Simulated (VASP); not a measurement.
# VASP on V3HgN: levels and jobs varied, part 3 of 5

Aim: see what V3HgN gives as the level of theory, the job and the settings change. The cell is invented: it takes the structure of a Materials Project entry for Mn3HgN (space group 221 there), with some of its atoms replaced by other elements, volume scaled by an estimate. It may not be a known or stable phase. Left out of this account: 1 further run (relaxation: it ended without a result to show).

VASP 6.6.1, plane waves and PAW; the level of theory is named at each step.

So far, pressure (GPa): step 2 (relaxation of the start cell) -0.0663; step 3 (second relaxation) -0.0223; step 4 (reference run) -0.0193.

## Step 5: Full relaxation (r2SCAN + D4, through ASE), changed input

This step: r2SCAN with D4, spin-polarised from a ferrimagnetic start; plane waves and PAW (Hg, V_sv, N_s); invented cell (VASP 6.6.1).

The start need not lie at this functional's minimum. ISIF = 3 frees volume, shape and positions, and EDIFFG sets the threshold on forces and stress at which the search stops. r2SCAN adds the kinetic-energy density, costs more than a GGA and is run with LASPH. A dispersion term adds the long-range attraction that semilocal functionals lack. D4 lets the coefficients depend on atomic charges too. Some settings are moved from the usual, to see what they do.

run.py

```python
import numpy as np
from ase.calculators.vasp import Vasp
from ase.io import read

atoms = read('V3HgN.cif')

calc = Vasp(
    xc='r2scan',
    pp='PBE',
    prec='Accurate',
    encut=400,
    ediff=1e-06,
    nelm=100,
    ismear=0,
    sigma=0.1,
    lreal=False,
    algo='Fast',
    ivdw=13,
    vdw_s6=1.0,
    vdw_s8=0.6018749,
    vdw_a1=0.51559235,
    vdw_a2=5.77342911,
    lasph=True,
    nbands=37,
    ispin=2,
    lmaxmix=4,
    lorbit=11,
    lwave=False,
    lcharg=False,
    kpar=2,
    ibrion=2,
    nsw=60,
    isif=3,
    ediffg=-0.01,
    potim=0.8,
    pp_version='64',
    setups={'Hg': '', 'V': '_sv', 'N': '_s'},
    kpts=(9, 9, 9),
    gamma=True,
    txt='vasp.out',
    magmom=[0.0, 2.0, -2.0, 2.0, 0.0],
)
atoms.calc = calc

print("energy (eV):", round(atoms.get_potential_energy(), 6))
print("Fermi level (eV):", round(calc.get_fermi_level(), 4))
print("forces (eV/A):")
print(np.round(atoms.get_forces(), 4))
print("stress (GPa, Voigt, tension positive):", np.round(atoms.get_stress() * 160.21766, 3))
print("magnetic moment (muB):", round(atoms.get_magnetic_moment(), 3))
print("cell (A, degrees):", np.round(atoms.cell.cellpar(), 4))
print("volume (A^3):", round(atoms.get_volume(), 4))
print("positions:")
print(np.round(atoms.get_scaled_positions(), 5))
```

V3HgN.cif

```cif
data_V3HgN
_cell_length_a 4.01693117
_cell_length_b 4.01693117
_cell_length_c 4.01693117
_cell_angle_alpha 90.00000000
_cell_angle_beta 90.00000000
_cell_angle_gamma 90.00000000
_space_group_name_H-M_alt 'P1'
_space_group_name_Hall 'P 1'
_space_group_IT_number 1
loop_
_space_group_symop_operation_xyz
'x,y,z'
loop_
_atom_site_label
_atom_site_type_symbol
_atom_site_symmetry_multiplicity
_atom_site_Wyckoff_symbol
_atom_site_fract_x
_atom_site_fract_y
_atom_site_fract_z
_atom_site_occupancy
Hg1 Hg 1 a 0.5000000000 0.5000000000 0.5000000000 1
V1 V 1 a 0.5000000000 0.0000000000 0.0000000000 1
V2 V 1 a 0.0000000000 0.5000000000 0.0000000000 1
V3 V 1 a 0.0000000000 0.0000000000 0.5000000000 1
N1 N 1 a 0.0000000000 0.0000000000 0.0000000000 1
```

PAW data sets: Hg, V_sv and N_s (PBE family, release 64).

On the command line:

```console
$ export ASE_VASP_COMMAND="mpirun -np 2 vasp_std"
$ python run.py
```

Output:

```text
energy (eV): -104.211704
Fermi level (eV): 8.5395
forces (eV/A):
[[ 0.  0.  0.]
 [-0. -0.  0.]
 [-0. -0.  0.]
 [ 0.  0.  0.]
 [-0. -0.  0.]]
stress (GPa, Voigt, tension positive): [ 3.514  3.599  3.514 -0.    -0.     0.   ]
magnetic moment (muB): 1.195
cell (A, degrees): [ 4.0562  4.0601  4.0562 90.     90.     90.    ]
volume (A^3): 66.7995
positions:
[[0.5 0.5 0.5]
 [0.5 0.  0. ]
 [0.  0.5 0. ]
 [0.  0.  0.5]
 [0.  0.  0. ]]
```

It took 11 min on 2 MPI ranks of Intel Xeon 6975P-C (Granite Rapids), shared host; peak memory 0.6 GiB.

ASE turned this into the INCAR:

```
ENCUT = 400.000000
POTIM = 0.800000
SIGMA = 0.100000
VDW_S6 = 1.000000
VDW_S8 = 0.601875
VDW_A1 = 0.515592
VDW_A2 = 5.773429
EDIFF = 1.00e-06
EDIFFG = -1.00e-02
ALGO = Fast
METAGGA = R2SCAN
PREC = Accurate
IBRION = 2
ISIF = 3
ISMEAR = 0
ISPIN = 2
KPAR = 2
LMAXMIX = 4
LORBIT = 11
NBANDS = 37
NELM = 100
NSW = 60
IVDW = 13
MAGMOM = 1*0.0000 1*2.0000 1*-2.0000 1*2.0000 1*0.0000
LASPH = .TRUE.
LCHARG = .FALSE.
LWAVE = .FALSE.
LREAL = .FALSE.
```

The KPOINTS that ASE wrote:

```
KPOINTS created by Atomic Simulation Environment
0
Gamma
9 9 9
0 0 0
```

vasp.out:

```text
[banner, memory and clock lines left out]
running    2 mpi-ranks, on    1 nodes
[...]
|                                                                             |
|               ----> ADVICE to this user running VASP <----                  |
|                                                                             |
|     You enforced a specific xc type in the INCAR file but a different       |
|     [... a line on the potential file left out ...]
|     I HOPE YOU KNOW WHAT YOU ARE DOING!                                     |
|                                                                             |

 LDA part: xc-table for (None), standard interpolation
 POSCAR, INCAR and KPOINTS ok, starting setup
[...]
entering main loop
       N       E                     dE             d eps       ncg     rms          rms(c)
DAV:   1     0.619262065741E+03    0.61926E+03   -0.29102E+04 11372   0.146E+03
DAV:   2    -0.879848853613E+02   -0.70725E+03   -0.68869E+03 11200   0.528E+02
DAV:   3    -0.124624144290E+03   -0.36639E+02   -0.35799E+02 13220   0.133E+02
DAV:   4    -0.125300646648E+03   -0.67650E+00   -0.67261E+00 12901   0.180E+01
[...]
RMM:  17    -0.103565309444E+03   -0.25564E-05   -0.88912E-06  9415   0.168E-02    0.732E-03
RMM:  18    -0.103565310743E+03   -0.12988E-05   -0.23254E-06  7768   0.829E-03    0.376E-03
RMM:  19    -0.103565311414E+03   -0.67096E-06   -0.46475E-07  6591   0.390E-03
   1 F= -.10423509E+03 E0= -.10422492E+03  d E =-.104235E+03  mag=     1.1189
[...]
N       E                     dE             d eps       ncg     rms          rms(c)
DAV:   1    -0.104333467605E+03   -0.76816E+00   -0.17477E+01 11972   0.395E+01    0.872E+00
RMM:   2    -0.103563513614E+03    0.76995E+00   -0.35671E+00 11101   0.135E+01    0.315E+00
RMM:   3    -0.103663920800E+03   -0.10041E+00   -0.61289E-01 11276   0.408E+00    0.410E+00
RMM:   4    -0.103574932882E+03    0.88988E-01   -0.19002E-01 11241   0.252E+00    0.124E+00
RMM:   5    -0.103572016130E+03    0.29168E-02   -0.45291E-02 11235   0.125E+00    0.883E-01
RMM:   6    -0.103572376679E+03   -0.36055E-03   -0.88647E-03 12150   0.454E-01    0.535E-01
RMM:   7    -0.103571904529E+03    0.47215E-03   -0.21048E-03 11612   0.307E-01    0.174E-01
RMM:   8    -0.103571831978E+03    0.72552E-04   -0.77759E-04 11297   0.185E-01    0.854E-02
RMM:   9    -0.103571887309E+03   -0.55331E-04   -0.21924E-04 12096   0.905E-02    0.613E-02
 hard stop encountered!  aborting job ...
|                                                                             |
|           W    W    AA    RRRRR   N    N  II  N    N   GGGG   !!!           |
|           W    W   A  A   R    R  NN   N  II  NN   N  G    G  !!!           |
|           W    W  A    A  R    R  N N  N  II  N N  N  G       !!!           |
|           W WW W  AAAAAA  RRRRR   N  N N  II  N  N N  G  GGG   !            |
|           WW  WW  A    A  R   R   N   NN  II  N   NN  G    G                |
|           W    W  A    A  R    R  N    N  II  N    N   GGGG   !!!           |
|                                                                             |
|     The electronic self-consistency was not achieved in the given           |
|     number of steps (NELM). The forces and other quantities evaluated       |
|     might not be reliable so examine the results carefully. If you find     |
|     spurious results, we suggest increasing NELM, if you were close to      |
|     convergence or switching to a different ALGO or adjusting the           |
|     density mixing parameters otherwise.                                    |
|                                                                             |

 soft stop encountered!  aborting job ...
   2 F= -.10422246E+03 E0= -.10421170E+03  d E =-.215180E-01  mag=     1.1927
 deleting file STOPCAR
```

The run was stopped at its time limit, by a STOPCAR file.

By then 1 ionic step had been finished.

## Step 6: Total and projected DOS (vdW-DF-cx)

This step: vdW-DF-cx, spin-polarised from a ferromagnetic start; plane waves and PAW (Hg, V_sv, N); invented cell (VASP 6.6.1).

A density of states needs more k-points than a total energy; ISMEAR = -5 takes tetrahedra, and LORBIT projects the states on the PAW spheres. The mesh is finer than in the run before. vdW-DF-cx takes its exchange from the same plasmon model as its correlation. LUSE_VDW switches on a nonlocal correlation term for dispersion.

INCAR

```
SYSTEM = V3HgN
PREC = Accurate
ENCUT = 520
EDIFF = 1E-06
NELM = 100
ISMEAR = -5
SIGMA = 0.01
LREAL = .FALSE.
ALGO = Normal
GGA = CX
AGGAC = 0
LUSE_VDW = .TRUE.
LASPH = .TRUE.
NBANDS = 46
ISPIN = 2
MAGMOM = 0 2 2 2 0
LMAXMIX = 4
LORBIT = 11
LWAVE = .FALSE.
LCHARG = .FALSE.
KPAR = 2
NEDOS = 2001
```

POSCAR

```
V3HgN
1.0
    4.0169311694      0.0000000000      0.0000000000
    0.0000000000      4.0169311694      0.0000000000
    0.0000000000      0.0000000000      4.0169311694
Hg V N
1 3 1
Direct
    0.5000000000      0.5000000000      0.5000000000
    0.5000000000      0.0000000000      0.0000000000
    0.0000000000      0.5000000000      0.0000000000
    0.0000000000      0.0000000000      0.5000000000
    0.0000000000      0.0000000000      0.0000000000
```

KPOINTS

```
Automatic mesh
0
Gamma
10 10 10
0 0 0
```

The projector-augmented-wave data sets are Hg, V_sv and N (PBE family, release 54).

On the command line:

```console
$ mpirun -np 2 vasp_std
```

Output:

```text
[banner, memory and clock lines left out]
running    2 mpi-ranks, on    1 nodes
 distrk:  each k-point on    1 cores,    2 groups
 distr:  one band on    1 cores,    1 groups

 POSCAR found type information on POSCAR HgV N
 POSCAR found :  3 types and       5 ions
|                                                                             |
|               ----> ADVICE to this user running VASP <----                  |
|                                                                             |
|     You have switched on vdW-DFT.                                           |
|     This routine was written and supplied by Jiri Klimes. We recommend      |
|     that you carefully read and cite the following publications:            |
|       J. Klimes, D.R. Bowler, A. Michelides                                 |
|          J. Phys.: Cond Matt. 22 022201 (2010)                              |
|       J. Klimes, D.R. Bowler, A. Michelides                                 |
|          Phys. Rev. B. 83, 195131 (2011)                                    |
|     and references therein.                                                 |
|                                                                             |

 [... a notice as in an earlier step ...]

 LDA part: xc-table for (Slater+PW92), standard interpolation
 POSCAR, INCAR and KPOINTS ok, starting setup
 FFT: planning ... GRIDC
 FFT: planning ... GRID_SOFT
 FFT: planning ... GRID
 WAVECAR not read
 entering main loop
       N       E                     dE             d eps       ncg     rms          rms(c)
DAV:   1     0.768348965385E+03    0.76835E+03   -0.31133E+04 10336   0.138E+03
DAV:   2     0.665521079850E+01   -0.76169E+03   -0.72452E+03 10418   0.462E+02
DAV:   3    -0.322359124467E+02   -0.38891E+02   -0.37721E+02 11292   0.118E+02
DAV:   4    -0.328072370819E+02   -0.57132E+00   -0.56980E+00 11246   0.143E+01
DAV:   5    -0.328113604571E+02   -0.41234E-02   -0.41230E-02 11084   0.131E+00    0.386E+01
DAV:   6    -0.259900727932E+02    0.68213E+01   -0.22312E+01 12274   0.392E+01    0.876E+00
DAV:   7    -0.258050098445E+02    0.18506E+00   -0.37843E+00 10598   0.156E+01    0.106E+01
DAV:   8    -0.257199156396E+02    0.85094E-01   -0.38823E-01 11140   0.401E+00    0.432E+00
DAV:   9    -0.257053346376E+02    0.14581E-01   -0.38736E-02 11082   0.137E+00    0.907E-01
DAV:  10    -0.257085307291E+02   -0.31961E-02   -0.88566E-03 10984   0.747E-01    0.695E-01
DAV:  11    -0.257142529804E+02   -0.57223E-02   -0.18490E-03 11550   0.263E-01    0.550E-01
DAV:  12    -0.257203319396E+02   -0.60790E-02   -0.60018E-03 11778   0.491E-01    0.167E-01
DAV:  13    -0.257205317473E+02   -0.19981E-03   -0.16560E-03 10874   0.254E-01    0.178E-01
DAV:  14    -0.257206390144E+02   -0.10727E-03   -0.42933E-05 11280   0.443E-02    0.841E-02
DAV:  15    -0.257206495533E+02   -0.10539E-04   -0.37004E-05 11798   0.322E-02    0.279E-02
DAV:  16    -0.257206491556E+02    0.39768E-06   -0.71412E-06 10322   0.146E-02
   1 F= -.25720649E+02 E0= -.25720649E+02  d E =0.000000E+00  mag=     0.0020
|                                                                             |
|           W    W    AA    RRRRR   N    N  II  N    N   GGGG   !!!           |
|           W    W   A  A   R    R  NN   N  II  NN   N  G    G  !!!           |
|           W    W  A    A  R    R  N N  N  II  N N  N  G       !!!           |
|           W WW W  AAAAAA  RRRRR   N  N N  II  N  N N  G  GGG   !            |
|           WW  WW  A    A  R   R   N   NN  II  N   NN  G    G                |
|           W    W  A    A  R    R  N    N  II  N    N   GGGG   !!!           |
|                                                                             |
|     Tetrahedron method does not include variations of the Fermi             |
|     occupations, so forces and stress will be inaccurate. We suggest        |
|     using a different smearing scheme ISMEAR = 1 or 2 for metals in         |
|     relaxations.                                                            |
|                                                                             |
```

The job ended after 2.4 min (2 MPI ranks; peak memory 1.1 GiB).

Parts of OUTCAR (step 6):

```text
   k-points           NKPTS =     56   k-points in BZ     NKDIM =     56   number of bands    NBANDS=     46

   NELECT =      56.0000    total number of electrons

 E-fermi :   8.6596

 spin component 1
 k-point     1 :       0.0000    0.0000    0.0000
  band No.  band energies     occupation
    ...
     23       6.8129      1.00000
     24       6.8129      1.00000
     25       6.8129      1.00000
     26       7.5976      1.00000
     27       7.5976      1.00000
     28       9.7330      0.00000
     29       9.7330      0.00000
     30       9.7330      0.00000
     31       9.7848      0.00000
     32       9.7848      0.00000
    ...

 k-point     2 :       0.1000    0.0000    0.0000
  band No.  band energies     occupation
    ...
     23       6.8053      1.00000
     24       6.8489      1.00000
     25       6.8489      1.00000
     26       7.4821      1.00000
     27       7.6491      1.00000
     28       9.5570      0.00000
     29       9.5570      0.00000
     30       9.6324      0.00000
     31       9.7121      0.00000
     32       9.7770      0.00000
    ...

Total vdW correction in eV:      8.3192956

  Total       -2.6805535     -2.6805535     -2.6805535     -0.0000000     -0.0000000      0.0000000
  in kB      -66.2600709    -66.2600709    -66.2600709     -0.0000000     -0.0000000      0.0000000
  external PRESSURE =     -66.2600709 kB  Pullay stress =       0.0000000 kB

  FREE ENERGIE OF THE ION-ELECTRON SYSTEM (eV)
  ---------------------------------------------------
  free  energy   TOTEN  =       -25.7206491556 eV

  energy  without entropy=      -25.7206491556  energy(sigma->0) =      -25.72064916

Total vdW correction in eV:      8.3193515

 magnetization (x)
# of ion       s       p       d       tot
------------------------------------------
    1       -0.000  -0.000   0.000  -0.000
    2        0.000   0.000   0.001   0.001
    3        0.000   0.000   0.001   0.001
    4        0.000   0.000   0.001   0.001
    5       -0.000  -0.000   0.000  -0.000
--------------------------------------------------
tot         -0.000  -0.000   0.003   0.003

[... 7 parts as in an earlier step ...]

[... 15 further parts left out ...]
```

The PAW data sets were made with PBE, which is usual practice but a small mismatch for other functionals. At this level the cell is under a tension of 6.6 GPa, so at these settings it is away from equilibrium. With tetrahedra the forces and stress of a metal are not exact derivatives of the energy.

This step gave:

- SCF cycles: 16
- bands: 46
- irreducible k-points: 56
- free energy (TOTEN): -25.72 eV
- Fermi energy: 8.660 eV
- pressure: -6.626 GPa
- moment of the cell, from the last line of the log: 0 μB
- DOS at the Fermi level: 5.530 states/eV/cell

The density of states has structure finer than the step of the table below, so its rows give means over 1 eV, whole bins alone (the curve runs from -12.0 to 1.55 eV). Peaks (eV: height): total -8.0: 25.4, -7.9: 50.7, -1.7: 11.7, -0.6: 10.3, 0.1: 9.70, 1.1: 17.8; V d -1.7: 7.06, -0.6: 8.49, -0.1: 6.73, 0.1: 7.57, 0.5: 7.26, 1.1: 16.3; Hg d -8.0: 19.8, -7.9: 43.1.

States under -12.0 eV and over 1.6 eV are left out; both spin channels agree and are summed. Density of states against energy, zero at the Fermi level; means over each step; values in states/eV/cell:

```
energy (eV)  total     V d     Hg d
         -9      0       0        0
         -8   11.4   0.274     9.27
         -7   2.55   0.270    0.792
         -6   2.75   0.612    0.122
         -5   2.66   0.509   0.0893
         -4  0.306  0.0441  0.00588
         -3   1.40   0.508   0.0219
         -2   4.67    2.49   0.0955
         -1   3.70    2.81    0.117
          0   5.36    4.27    0.118
          1   6.82    6.03    0.144
```

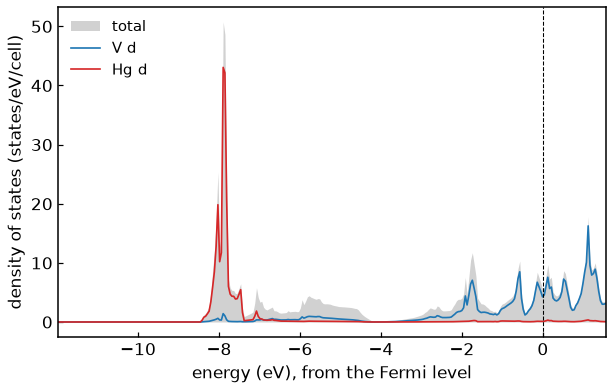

Density of states, plotted against energy.

Of the states within 0.3 eV of the Fermi level, the largest shares in the PAW spheres are V d 79 %. The rest lies in smaller channels or between the spheres.

[end of part 3 of 5]

[Lines on the potential files, build, host, timing and source positions are cut from VASP's logs without a mark.]

[Logs are printed without paths, hosts, clocks, repeated set-up lines and the standing remarks that a program may print on its own settings, such as how far it seeks lower states.]

[Hosts, paths, dates, database ids (printed as entryN), source tags and the programs' standing remarks are cut or masked in the printed files.]

[A measured line is paired with the nearest computed mode of its activity, which favours agreement.]

[In band tables of VASP the shares of atoms and orbitals are scaled to a sum of 1 inside the atoms' spheres.]
